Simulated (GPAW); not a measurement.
# Spectral function of monolayer Al₂ZnS₄

A single sheet of Al₂ZnS₄, cut from the crystal (space group P3m1), with relaxed atoms (a = 3.685 Å in the plane). On the left, the states along lines of the zone; on the right, cuts at fixed wave vector, each scaled to its own maximum. Calculated in GPAW with the PBEsol functional (a plane-wave cutoff of 420 eV and 12 × 12 × 1 k-points). Zero is the Fermi level.

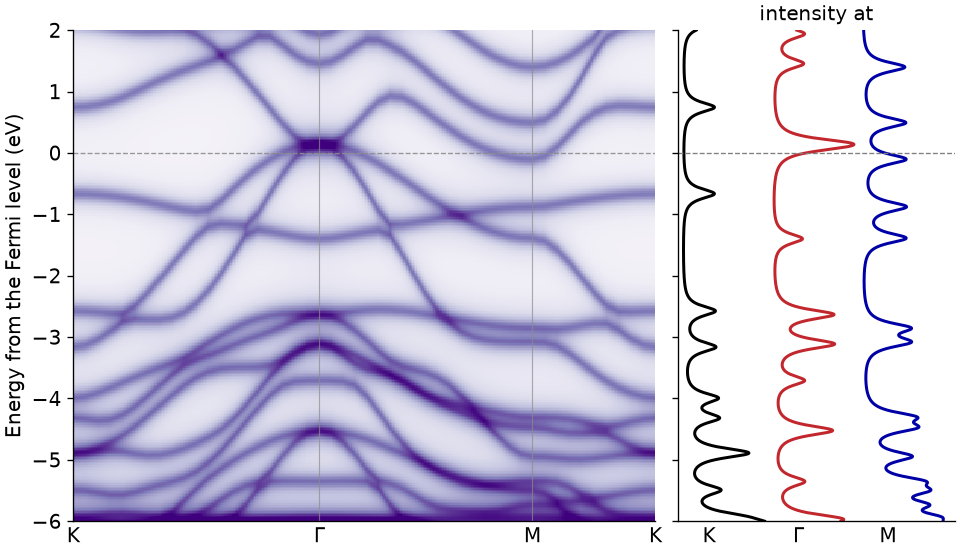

Bands cross the Fermi level on this path, so the sheet is a metal in this calculation. The layer is polar: the vacuum levels on its two sides differ by 3.3 eV, and that field shifts the states of one face against those of the other. Read downwards, the filled peaks at K begin at −0.66, −2.57, −3.16 and −4.00 eV.

For this picture levels are drawn 200 meV wide (full width at half height), and joined by number between the computed points, so a crossing can look like a narrow gap; dark means much weight. The map holds no matrix elements and no lifetime beyond the drawn width, so a measured spectrum would differ in brightness. Photoemission itself sees only the part below zero. Whether Al₂ZnS₄ takes this crystal structure at room conditions isn't tested here. Counted by oxidation states this would be a semiconductor: PBEsol makes gaps too small and may have closed this one, or nearly so. Spin–orbit coupling is left out.

Run time: 8.7 min on 2 MPI ranks of Arm Neoverse V2, shared host (GPAW, SCF and bands, PBEsol, Al2ZnS4, 7 atoms, k-mesh 12×12×1, cutoff 420 eV).
